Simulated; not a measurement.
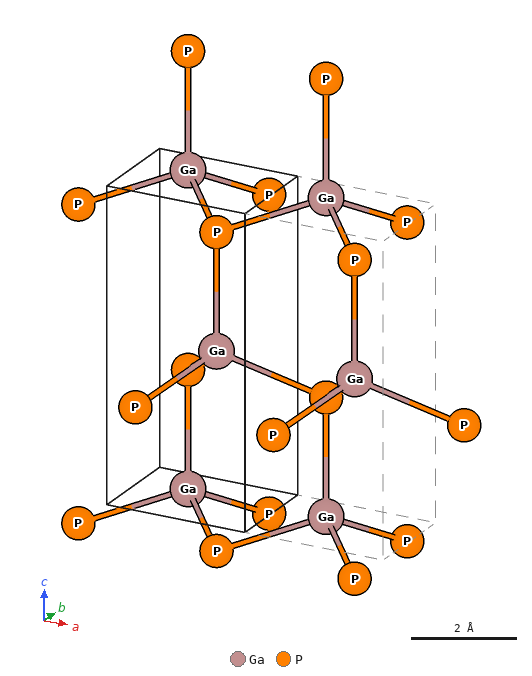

Shown here is a ball-and-stick view of the crystal, taken slightly off an axis. A block of 2×1×1 cells is shown, with one conventional unit cell in solid outline. Some neighbours outside the box are added. Cell: a = 3.769 Å, b = 3.769 Å, c = 6.222 Å, α = 90.00°, β = 90.00°, γ = 120.00°.

It has the composition GaP. Space group P6_3mc (No. 186), lattice primitive hexagonal. It belongs to the family called wurtzite. It has 4 atoms to the cell (2 Ga, 2 P). The neighbours of Ga are four P in a tetrahedral arrangement at about 2.3 Å. P is coordinated by four Ga in a tetrahedral arrangement at about 2.3 Å. The bonds build a three-dimensional framework.

Its origin is a structure listed in the Materials Project. It was relaxed with DFT PBE, scalar-relativistic, plane waves, PAW under a constraint or pressure on the cell, so some stress remains.

At this level of theory the cell isn't at rest (compressed, at 8 GPa), so its distances can differ from those at equilibrium, the more so the softer the solid.

Cost: the PBE cell relaxation behind this (4 atoms in its input) needed 49 s (wall time) on one thread of Intel Xeon Platinum 8488C (Sapphire Rapids), with a peak memory of 0.44 GiB. The host was shared with other jobs. The program was a development build.
